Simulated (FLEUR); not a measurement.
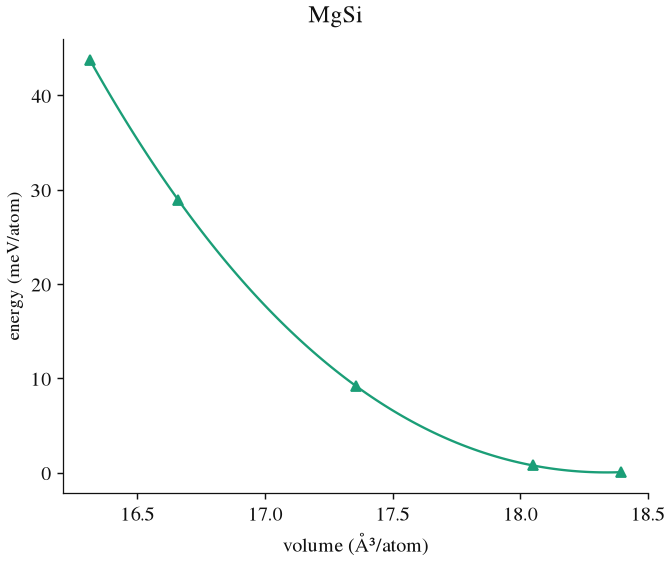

The figure shows the energy against volume for MgSi, space group P4/mmm (No. 123).

Starting cell:
```xyz
2
Lattice="2.9084 0.0000 0.0000 0.0000 2.9084 0.0000 0.0000 0.0000 4.1034" Properties=species:S:1:pos:R:3 pbc="T T T"
Si    1.4542    1.4542    2.0517
Mg    0.0000    0.0000    0.0000
```

Calculation (FLEUR MaX-R8.1 (later development tree)): all-electron LAPW DFT, no spin polarisation; energies at scaled volumes of the given cell, shape and fractions fixed, counted from the fit's minimum, third-order Birch-Murnaghan fit. Level: BLYP.

- k mesh: 9×9×7
- occupations: Fermi–Dirac
- smearing width: 0.05 eV
- potentials: all electron
- program settings: basis FLAPW, kmax 4.1 1/bohr

Q: What equilibrium volume and bulk modulus follow from the curve?

A: A third-order Birch–Murnaghan fit gives V0 = 18.34 Å³/atom, B0 = 50.2 GPa and B′ = 4.7.

Caveats: the fit and the printed pressures don't fully agree, or the minimum lies near the end of the range; shape and atomic fractions are frozen while scaling, which makes layered, chain and framework solids too stiff.
